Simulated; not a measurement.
# AlP(110) (F-43m bulk, slab 6 Å thick) with one adsorbed Ag per surface cell: relaxation and tunnelling images, part 2 of 3

The task: relax AlP(110) (F-43m bulk, slab 6 Å thick) with one adsorbed Ag per surface cell and compute the vacuum tail of its states by energy, as an STM tip samples it, and see how charge moves on adsorption.

DFT PBE, scalar-relativistic, plane waves, PAW. The steps go on from the part before.

## Step 3: Densities by energy window

The COD entry's cell or inner coordinates are ideal or old and differ from later refinements, so a difference from it is no clean test against experiment.

The windows are in eV from the zero of bias; a denser mesh resolves them.

input.yaml

```yaml
crystal:
  lattice:
    - [3.85443906, 0.0, 0.0]
    - [0.0, 5.451, 0.0]
    - [0.0, 0.0, 25.0216584296]
  atoms:
    - { symbol: Al, position: [0.5, 0.5, 0.3596883886] }
    - { symbol: P, position: [0.0, 0.25, 0.3596883886] }
    - { symbol: Al, position: [0.0, 0.0, 0.4367104406] }
    - { symbol: P, position: [0.5, 0.75, 0.4367104406] }
    - { symbol: Al, position: [0.5, 0.502912693, 0.5172388763] }
    - { symbol: P, position: [0.0, 0.246209516, 0.5149246005] }
    - { symbol: Al, position: [0.0, -0.020046598, 0.5911149207] }
    - { symbol: P, position: [0.5, 0.7273150974, 0.6026231228] }
    - { symbol: Ag, position: [0.5, 0.2881810217, 0.6329841117] }
basis:
  ecutwfc: 420.0
  fft_grid_basis: typed
kpoints:
  mp_grid: { grid: [15, 11, 1] }
hamiltonian:
  xc: pbe
  pseudopotentials: { kind: paw }
scf:
  occupations: { method: gaussian, width: 0.05 }
output:
  forces: true
  eigenvalues: true
  band_densities:
    - { e_range: [-2.0, -1.0] }
    - { e_range: [-1.0, -0.5] }
    - { e_range: [-0.5, -0.25] }
    - { e_range: [-0.25, 0.0] }
    - { e_range: [0.0, 0.25] }
    - { e_range: [0.25, 0.5] }
    - { e_range: [0.5, 1.0] }
    - { e_range: [1.0, 1.5] }
  band_residual_tolerance: 1.0e-05
  write_potential: true
  elf: true
  write_density: true
  volumetric_format: npy
efield:
  axis: 3
  dipole_correction: true
  ramp_width: 0.04
checkpoint:
  read: start.run
  write: ck
  compress: false
  write_wavefunctions: false
  write_every: 100000
```

The run is started by

```
dft run input.yaml --threads 2 --pin off --max-ram 4423MiB --backend cpu --events-out ev --progress --plain --runs-dir out
```

Standard output:

```text
Warning: checkpoint.read: spin treatment differs: saved collinear, current unpolarized; the saved charge density seeds this run and the saved magnetisation is not carried: this deck is unpolarised; the saved density holds an absolute magnetisation of 1.3e-5 μB; saved orbitals and DFT+U occupations are not carried; the saved PAW projector densities are carried summed over spin
Warning: RAYON_NUM_THREADS=2 ignored (pool sized by the plan → 2); use --threads N
Engine: dft, x86_64-unknown-linux-gnu
Pseudopotentials: kind: paw
Pseudopotential: Al, paw, valence charge 3, recommended cutoff 420 eV (normal), Al.paw
Pseudopotential: P, paw, valence charge 5, recommended cutoff 420 eV (normal), P.paw
Pseudopotential: Ag, paw, valence charge 19, recommended cutoff 420 eV (normal), Ag.paw
Functional definition: PBE
  parameter kappa = 0.804
  parameter beta = 0.06672455060314922
  exchange = pbe_x(kappa = kappa, mu = beta*pi^2/3)
  correlation = pbe_c(beta = beta)
Crystal: 9 atoms, lattice volume = 525.719 Å³
Basis set: ecut = 420 eV, 10269 PW (Γ), exchange–correlation on 54×80×360 points (8 copies of the dense FFT grid, shifted against one another)
Bands: 35, of which v1, the nominal top of the filled ones, is band 26 counted from 1 (25 counted from 0)
Symmetry: 2 space group operations
Space group: Pm (ITA 6), of the structure as read, at distance tolerance 8.1e-5 Å
k-points: 48 of 165 (time reversal used)
Non-local potential: Al, projectors of the file, l = 0: 2, l = 1: 2, l = 2: 1
Non-local potential: P, projectors of the file, l = 0: 2, l = 1: 2, l = 2: 2
Non-local potential: Ag, projectors of the file, l = 0: 3, l = 1: 2, l = 2: 2, l = 3: 1
PAW form: soft (Blöchl's): semilocal exchange-correlation on the pseudo side does not see the compensation charge
PAW one-centre angular grid: Al, 110 points (default); XC on 64 Gauss nodes
PAW one-centre angular grid: P, 110 points (default); XC on 64 Gauss nodes
PAW one-centre angular grid: Ag, 590 points (default); XC on 64 Gauss nodes
Initial density: read from a saved state, or passed on in memory by an earlier SCF of this step, an earlier step, the calling program or the single point that the run made first
Initial wavefunctions: pseudopotential atomic-orbital guess
Functional: x = pbe(κ = 0.804, μ = 0.2195149727645171), c = pbe(β = 0.06672455060314922)
iter 1 solved again at ethr=8.44e-6 eV; its pass at ethr=3.10e-3 eV (dr2=4.30e-3 eV) is discarded
SCF iter   1: F=—  HF=-12764.500756 eV  |F-HF|=—  |Δ(HF+E_count)|=         —  Δρ=4.19e-4  dr2=2.62e-3  ethr=8.44e-6  p=0.019 e·Å  D=6.66e-3 V/Å  ΔV_dip=-0.17 eV  dr2_dipole=4.02e-4  V_vac-E_F(+/−)=4.09/4.26 eV  ⟨swp⟩=3.8  Hψ=15415  notcnv=0
efield: sawtooth ramp at fractional position 0.9800 (handed on by an earlier solve), width 0.0400; the density the first Hamiltonian is built on has a dipole p = 0.019 e·Å; the dipole correction subtracts the counter field D = 6.66e-3 V/Å, which shifts the + side's vacuum level by -0.17 eV against the − side's; the planar-averaged density in the ramp window peaks in size at 1.4e-7 e/Å³
preconditioner: auto → LDOS  [metal: Δε(μ)=0.003 eV  Ē_g=7.585 eV  σ=0.050 eV  W_gap=0.04  n_scr=50 (ndim 8)  ℏωp=10.6 eV  f_vac=0.577  D(μ)=5.89/eV (n_scr^D=24)  β→1.0]
SCF iter   2: F=—  HF=-12764.500304 eV  |F-HF|=—  |Δ(HF+E_count)|=   4.52e-4  Δρ=2.38e-4  dr2=5.53e-4  ethr=5.13e-6  p=0.021 e·Å  D=7.33e-3 V/Å  ΔV_dip=-0.18 eV  dr2_dipole=8.89e-6  V_vac-E_F(+/−)=4.09/4.27 eV  ⟨swp⟩=2.4  Hψ=2535  notcnv=0
SCF iter   3: F=—  HF=-12764.500339 eV  |F-HF|=—  |Δ(HF+E_count)|=   3.47e-5  Δρ=2.16e-4  dr2=3.44e-4  ethr=1.08e-6  p=0.022 e·Å  D=7.48e-3 V/Å  ΔV_dip=-0.19 eV  dr2_dipole=8.72e-6  V_vac-E_F(+/−)=4.08/4.27 eV  ⟨swp⟩=2.0  Hψ=2897  notcnv=0
SCF iter   4: F=—  HF=-12764.500267 eV  |F-HF|=—  |Δ(HF+E_count)|=   7.22e-5  Δρ=9.11e-5  dr2=7.75e-5  ethr=6.75e-7  p=0.022 e·Å  D=7.66e-3 V/Å  ΔV_dip=-0.19 eV  dr2_dipole=2.41e-6  V_vac-E_F(+/−)=4.08/4.28 eV  ⟨swp⟩=2.1  Hψ=2692  notcnv=0
SCF iter   5: F=—  HF=-12764.500140 eV  |F-HF|=—  |Δ(HF+E_count)|=   1.27e-4  Δρ=4.46e-5  dr2=3.99e-5  ethr=1.52e-7  p=0.023 e·Å  D=7.76e-3 V/Å  ΔV_dip=-0.19 eV  dr2_dipole=6.27e-6  V_vac-E_F(+/−)=4.08/4.28 eV  ⟨swp⟩=2.4  Hψ=2619  notcnv=0
SCF iter   6: F=—  HF=-12764.500138 eV  |F-HF|=—  |Δ(HF+E_count)|=   2.24e-6  Δρ=2.94e-5  dr2=2.16e-5  ethr=7.83e-8  p=0.023 e·Å  D=7.76e-3 V/Å  ΔV_dip=-0.19 eV  dr2_dipole=4.57e-6  V_vac-E_F(+/−)=4.08/4.28 eV  ⟨swp⟩=1.8  Hψ=2165  notcnv=0
SCF iter   7: F=—  HF=-12764.500136 eV  |F-HF|=—  |Δ(HF+E_count)|=   1.52e-6  Δρ=1.16e-5  dr2=2.86e-6  ethr=4.23e-8  p=0.022 e·Å  D=7.73e-3 V/Å  ΔV_dip=-0.19 eV  dr2_dipole=6.36e-7  V_vac-E_F(+/−)=4.08/4.27 eV  ⟨swp⟩=1.9  Hψ=1950  notcnv=0
SCF iter   8: F=—  HF=-12764.500136 eV  |F-HF|=—  |Δ(HF+E_count)|=   1.46e-7  Δρ=4.64e-6  dr2=3.63e-7  ethr=5.61e-9  p=0.022 e·Å  D=7.70e-3 V/Å  ΔV_dip=-0.19 eV  dr2_dipole=2.75e-8  V_vac-E_F(+/−)=4.08/4.27 eV  ⟨swp⟩=2.5  Hψ=2670  notcnv=0
SCF iter   9: F=-12764.500136 eV  HF=-12764.500136 eV  |F-HF|=2.34e-8  |Δ(HF+E_count)|=   1.57e-7  Δρ=2.02e-6  dr2=5.42e-8  ethr=1.96e-10  p=0.022 e·Å  D=7.69e-3 V/Å  ΔV_dip=-0.19 eV  dr2_dipole=2.72e-9  V_vac-E_F(+/−)=4.08/4.27 eV  ⟨swp⟩=20.1  Hψ=17542  notcnv=0
SCF 1 converged in 9 iterations: F = -12764.500136 eV  dr2 = 5.42e-8
WARN: The input density's exchange-correlation potential varies sharply where the density is thin. Do not read a vacuum level from v_tot or v_xc, or from such a field of the output density. On a cell that repeats whose density bears no net charge and no dipole along the vacuum's axis use v_es (v_loc + v_h of the components); under efield.dipole_correction with no amplitude use v_es + v_field, which holds any external_charges[].barrier, or the levels of the report's work_function block, which leave it out; under a non-zero efield.amplitude the vacuum is tilted and has no level; on a cell that repeats and bears such a dipole with no correction it is tilted too, and efield.dipole_correction with no amplitude gives each side of its ramp a level where efield: is served; in a cell that repeats whose density bears a net charge (total_charge, or a fill off its count) it is curved and has none; of a slab under crystal.periodic whose density bears no net charge use v_es, which has a level on each side, short of where the two are joined; of another it falls or rises all the way out and has none; of a slab beside external_charges read slab_vacuum_level instead, which it has where they leave it neutral. The grid or the basis barely resolves most such structure, and the values can differ between equally converged runs; as a rule a tighter scf.convergence.dr2_threshold does not remove it. Where the density itself ripples (under the LDA too) a higher basis.ecutwfc lessens it. The files hold the spikes' plane waves up to the density's cutoff. Files: v_tot and the like, and their columns of v_z.tsv (output.write_potential); v_xc and the like, and their columns of v_comp_z.tsv (output.write_potential_components); where files of the output density stand in their place, no point of their own thin density is over the threshold below, and this is of outcome.potential() and, of a run that writes arrays (npy), the arrays of these names. Measured: with its Gaussian average of σ = 0.25 Å subtracted twice, the exchange-correlation potential is over 0.1 eV at 6 of the grid points where the equally averaged density (valence and model cores) is under 1e-3 e/Å³, and 0.110 eV at the most among them, at an averaged density of 6.8e-8 e/Å³. See output.write_potential in the manual, Limitations
SCF converged after 9 iterations
Free energy (F): -12764.500136 eV
Harris-Foulkes:  -12764.500136 eV  (|F-HF|=2.34e-8)
Internal energy: -12764.492709 eV  (E = F + TS)
E sigma→0 (E₀):  -12764.496423 eV
Entropy (-TS):   -0.007427 eV (-0.825 meV/atom)
Fermi energy:    -0.323923 eV
Dipole field:    D = 0.007650 V/Å  (p = 0.022226 e·Å, saw-weighted, corrected)
Work function:   Φ+ = 4.0815 eV   Φ− = 4.2729 eV
Levels:          The Fermi level and band energies are counted from a zero that moves with the ramp; work functions are not
--- Per-component energies (eV) ---
  E_band       = -743.148740
  E_kinetic    = 894.396385
  E_local      = -23944.459474  (includes V_loc(G=0)·N_el)
  E_nonlocal   = 258.198631
  E_hartree    = 11547.307971
  E_xc         = -585.408973
  E_vxc        = -587.539639  (∫ρ·V_xc dr)
  E_paw        = -8049.804463  (= ΣΔE_a)
  E_vpaw       = -458.012249  (= ΣTr[D̂ρ^β])
  E_aug_tail   = 0.000317  (compensation charges beyond the density's cutoff)
  E_efield     = 0.000085  (sawtooth field / dipole correction)
  E_vefield    = -0.346429  (∫n·V_field dr)
  E_ewald      = 7115.276813
  E_smearing   = -0.007427  (= −TS)
  E_closure    = -0.000000  (closes the sum)
  Σ components = -12764.500136   (vs F -12764.500136, Δ=0.00e0)
--- Forces (eV/Å), atoms counted from 1 ---
  atom   1  Al     0.00000000    -1.27630552     1.27143226
  atom   2  P      0.00000000     0.56351992    -1.19635985
  atom   3  Al     0.00000000     0.39457193    -0.02255845
  atom   4  P      0.00000000     0.32693423    -0.06402706
  atom   5  Al     0.00000000    -0.00495564    -0.02348299
  atom   6  P      0.00000000    -0.01747029     0.01998431
  atom   7  Al     0.00000000     0.03025346     0.00347161
  atom   8  P      0.00000000     0.00767484     0.02284054
  atom   9  Ag     0.00000000    -0.02425339    -0.01119901
  max |Σ_I F_I| component: 1.01e-4 eV/Å
--- Band table (eV; the first three rows and the last of 48) ---
  k-point 0: bands = ["-92.3536", "-55.8673", "-55.8508", "-55.8022", "-12.3349", "-11.5524", "-10.6707", "-10.1622", "-6.4714", "-5.9635", "-5.1920", "-4.9644", "-4.8704", "-4.8443", "-4.6378", "-4.0879", "-3.9766", "-3.4594", "-3.0219", "-2.9060", "-2.4501", "-2.2659", "-1.5785", "-1.4927", "-1.1729", "-0.7844", "0.3908", "1.0376", "1.7489", "1.9992", "2.7936", "2.9627", "3.2046", "3.3644", "3.7923"]
  k-point 1: bands = ["-92.3536", "-55.8673", "-55.8508", "-55.8022", "-12.3063", "-11.5331", "-10.6908", "-10.2121", "-6.4656", "-5.9871", "-5.2270", "-4.9613", "-4.8932", "-4.8527", "-4.6366", "-4.1922", "-3.9172", "-3.3624", "-2.9623", "-2.8796", "-2.4848", "-2.2434", "-1.5820", "-1.5046", "-1.2171", "-0.6252", "0.3906", "1.0533", "1.7842", "2.0303", "2.6467", "2.9259", "3.1454", "3.5114", "3.8300"]
  k-point 2: bands = ["-92.3536", "-55.8673", "-55.8508", "-55.8022", "-12.2214", "-11.4778", "-10.7631", "-10.3354", "-6.4865", "-5.9968", "-5.3266", "-4.9854", "-4.8914", "-4.8743", "-4.6337", "-4.4808", "-3.5777", "-3.2745", "-3.0194", "-2.8022", "-2.3911", "-2.1808", "-1.5982", "-1.3804", "-1.3369", "-0.4353", "0.4196", "1.1494", "1.8949", "2.0975", "2.3665", "2.7836", "3.2340", "3.6456", "3.8423"]
  k-point 47: bands = ["-92.3536", "-55.8672", "-55.8525", "-55.8021", "-10.8165", "-10.7326", "-10.5074", "-9.8424", "-6.5952", "-6.5313", "-6.2593", "-5.8759", "-5.5104", "-5.0063", "-4.7561", "-4.5817", "-4.5019", "-3.9537", "-3.7168", "-3.4188", "-3.2797", "-2.5664", "-2.4116", "-2.2173", "-1.3819", "-0.3269", "0.1657", "1.7054", "2.5261", "2.7526", "3.0023", "3.1551", "3.3126", "3.6812", "4.1727"]
--- Band densities, each state counted as filled ---
  window                                       electrons  max residual (eV)  cut levels
  e_range: [-2, -1]                             3.721212             3.6e-9           0
  e_range: [-1, -0.5]                           1.806061             3.5e-9           0
  e_range: [-0.5, -0.25]                        0.351515             3.0e-9           0
  e_range: [-0.25, 0]                           0.630303             5.7e-9           0
  e_range: [0, 0.25]                            1.018182             4.2e-6           0
  e_range: [0.25, 0.5]                          0.169697             2.6e-6           0
  e_range: [0.5, 1]                             2.072727             3.4e-6           0
  e_range: [1, 1.5]                             0.278788             2.9e-6           0
```

Wall time 71 s (2 threads of Intel Xeon Platinum 8259CL at 2.50GHz (Skylake/Cascade Lake), shared host); peak memory 1.1 GiB.

Read from this run: work function 4.08 eV (top face), 4.27 eV (bottom face); dipole along +c 0.022 e·Å per cell.

band_densities.tsv:

```
# window	n_electrons	max_residual_ev	n_cut_levels
# fermi_ev = -0.323923
# range_zeros_ev = -0.323923
# range_zeros_ev: from where a range's energies are measured, in spin up and in spin down where the run solves two channels
e_range_-2_-1	3.721212	3.641e-9	0
e_range_-1_-0.5	1.806061	3.456e-9	0
e_range_-0.5_-0.25	0.351515	2.950e-9	0
e_range_-0.25_0	0.630303	5.659e-9	0
e_range_0_0.25	1.018182	4.210e-6	0
e_range_0.25_0.5	0.169697	2.580e-6	0
e_range_0.5_1	2.072727	3.429e-6	0
e_range_1_1.5	0.278788	2.929e-6	0
```

## Step 4: Simulated images

The STM signal is simulated in the Tersoff–Hamann approximation, with heights counted from the topmost nucleus.

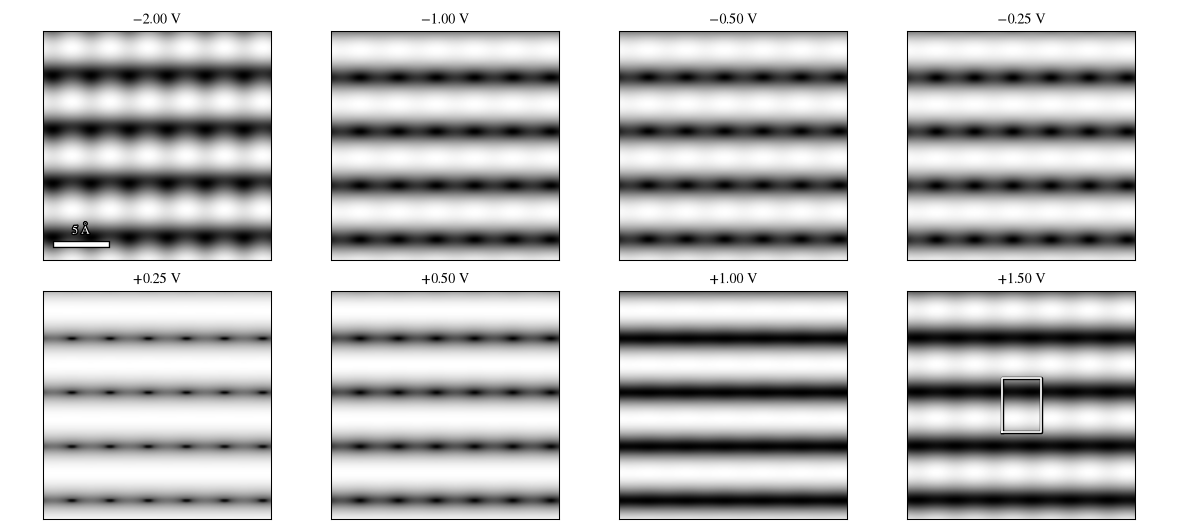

Constant-current images of AlP(110) (F-43m bulk, slab 6 Å thick) with one adsorbed Ag per surface cell at 8 sample biases, each on its own colour scale; the last shows the surface cell.

How do the images change with bias?

| bias | set point (e/Å³) | corrugation | brightest over |
| --- | --- | --- | --- |
| −2.00 V | 1.4 × 10⁻⁵ | 74 pm | adsorbed Ag atom |
| −1.00 V | 9.7 × 10⁻⁶ | 1.0 Å | adsorbed Ag atom |
| −0.50 V | 9.1 × 10⁻⁶ | 1.0 Å | adsorbed Ag atom |
| −0.25 V | 5.7 × 10⁻⁶ | 1.0 Å | adsorbed Ag atom |
| +0.25 V | 1.7 × 10⁻⁵ | 2.5 Å | adsorbate, off its atoms' centres |
| +0.50 V | 1.7 × 10⁻⁵ | 1.8 Å | P atoms about 2.2 Å below slab's top atoms |
| +1.00 V | 1.9 × 10⁻⁵ | 99 pm | adsorbate, off its atoms' centres |
| +1.50 V | 3.0 × 10⁻⁵ | 79 pm | adsorbed Ag atom |

The slab has states at the Fermi level, though not all of them need reach the top face. Its work function (top face) is 4.08 eV.

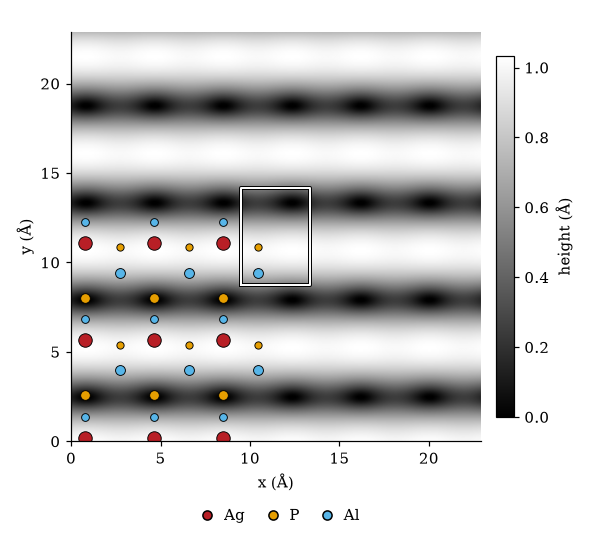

Constant-current image at a set point of 5.7 × 10⁻⁶ e/Å³, bias −0.25 V (filled states); exposed atoms are drawn over one corner and one cell is outlined.

The brightest spots lie over the adsorbed Ag atom; the darkest points are over the top P atoms. The corrugation is 1.0 Å at a mean tip height of 3.9 Å.

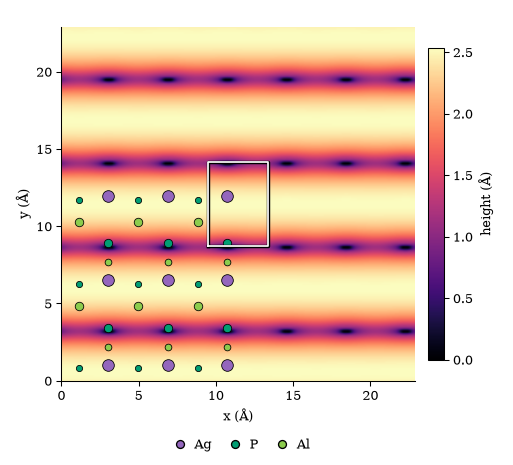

Constant-current image at a set point of 1.7 × 10⁻⁵ e/Å³, bias +0.25 V (empty states); exposed atoms are drawn over one corner and one cell is outlined.

The brightest spots lie over the adsorbate, off its atoms' centres; the darkest points are over the top P atoms. The corrugation is 2.5 Å at a mean tip height of 3.8 Å.

## Step 5: More from the same densities

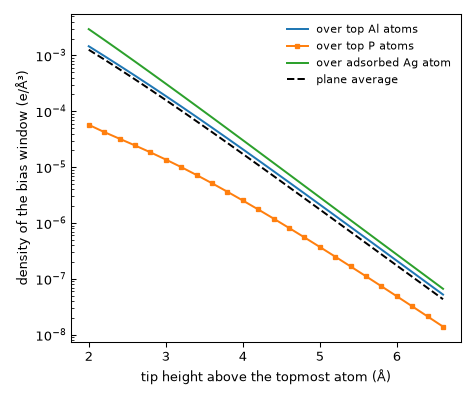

Approach curves over AlP(110) (F-43m bulk, slab 6 Å thick) with one adsorbed Ag per surface cell at a sample bias of +0.50 V.

How fast does the current decay, and what apparent barrier height does that imply?

Near 4 Å the plane average falls as exp(−2.26 z/Å), a factor of 9.6 per ångström, which gives an apparent barrier of 4.9 eV (0.952 eV Å² times the slope squared). The vacuum level lies 4.08 eV above zero bias.

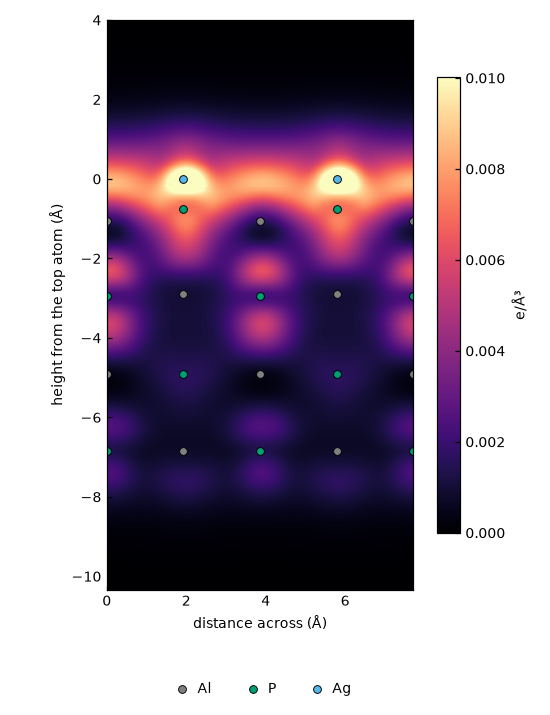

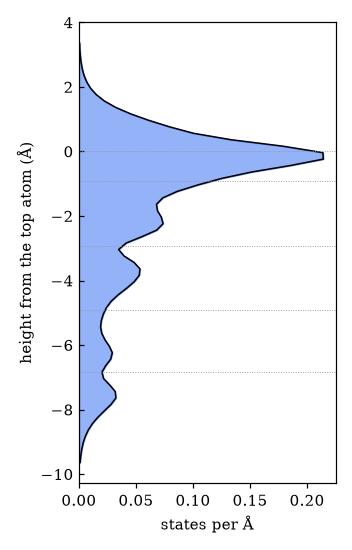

Density of all states between −0.25 and 0.00 eV from the Fermi level in AlP(110) (F-43m bulk, slab 6 Å thick) with one adsorbed Ag per surface cell: side view, averaged along the second cell vector, and its sum over planes (dotted lines mark the atomic planes).

The density is that of the smooth PAW orbitals, smoothed near the nuclei.

Where in the slab do these states sit?

The window holds 0.63 states per cell. Shares by plane, top to bottom: Ag 40 %, AlP 22 %, AlP 18 %, AlP 9 %, AlP 11 %. These are surface states or resonances of the top face.

[end of part 2 of 3]
